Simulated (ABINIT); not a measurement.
Two runs on Diamond (Fd-3m, 2 atoms a cell).

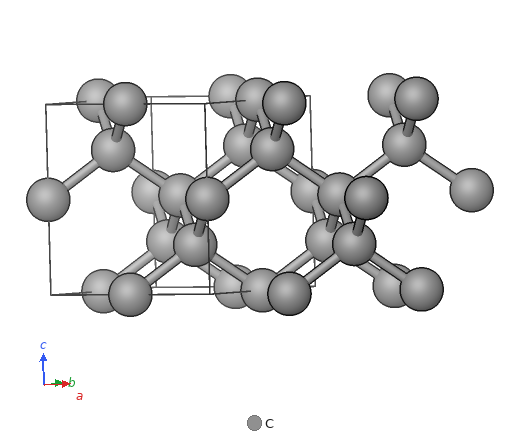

The structure (carbon grey). 2×1×1 conventional cells are drawn. Some periodic images of atoms are drawn too.

```
C
1.0
     0.00000    1.78337    1.78337
     1.78337    0.00000    1.78337
     1.78337    1.78337    0.00000
C
2
Direct
  0.00000 0.00000 0.00000
  0.25000 0.25000 0.25000
```

The cell and positions come from the Crystallography Open Database and are kept as given unless a step says otherwise.

The first (ABINIT, G0W0 on PBE, norm-conserving files, 8×8×8 mesh, 66 bands, screening to 244.9 eV, Godby-Needs plasmon pole) moved the gap on the mesh from 4.19 eV to 5.47 eV.

Q: What gap does the second give (ABINIT, G0W0 on PBE, norm-conserving files, 8×8×8 mesh, 66 bands, screening to 244.9 eV, contour deformation)?

5.50 eV, that is +0.03 eV from the first. These two treatments agree here; that need not hold for other pole counts or grids.

Wall times in the study that this comes from, which may hold more runs than are used here (ABINIT, PBE, C, 2 atoms, cutoff 37 Ha), all on 4 MPI ranks of Arm Neoverse V1, shared host:

| run | k-mesh | bands | screening cutoff | frequencies | wall time |
| --- | --- | --- | --- | --- | --- |
| SCF | 10×10×10 | – | – | – | 3.9 s |
| states at fixed density | 8×8×8 | 74 | – | – | 8 s |
| screening | 8×8×8 | 66 | 9 Ha | plasmon pole | 49 s |
| G0W0 self-energy | 8×8×8 | 66 | 9 Ha | plasmon pole | 9.4 min |
| screening | 8×8×8 | 66 | 9 Ha | – | 90 s |
| G0W0 self-energy | 8×8×8 | 66 | 9 Ha | contour deformation | 5.8 min |

Each time is that of one step. Some steps read the files of earlier runs, which need not all be listed here.

[Paths, hosts, dates, memory and timing lines, banners, echoed tables and standing remarks are left out of the program output.]

[Logs are printed without paths, hosts, clocks, repeated set-up lines and the standing remarks that a program may print on its own settings, such as how far it seeks lower states.]

[Runs of the session that timed out or met a known fault of the program may be left out.]

[Hosts, paths, dates, database ids (printed as entryN), source tags and the programs' standing remarks are cut or masked in the printed files.]

[G0W0 gaps are taken among the corrected bands and points alone; a level outside them can change the order at an edge.]

[Where the unnamed code stands beside ABINIT at settings called matched, ABINIT's density can come from a denser mesh and the files from another edition; pairs whose starting gaps differed by over 0.03 eV were left out, so agreement reads better than it is.]
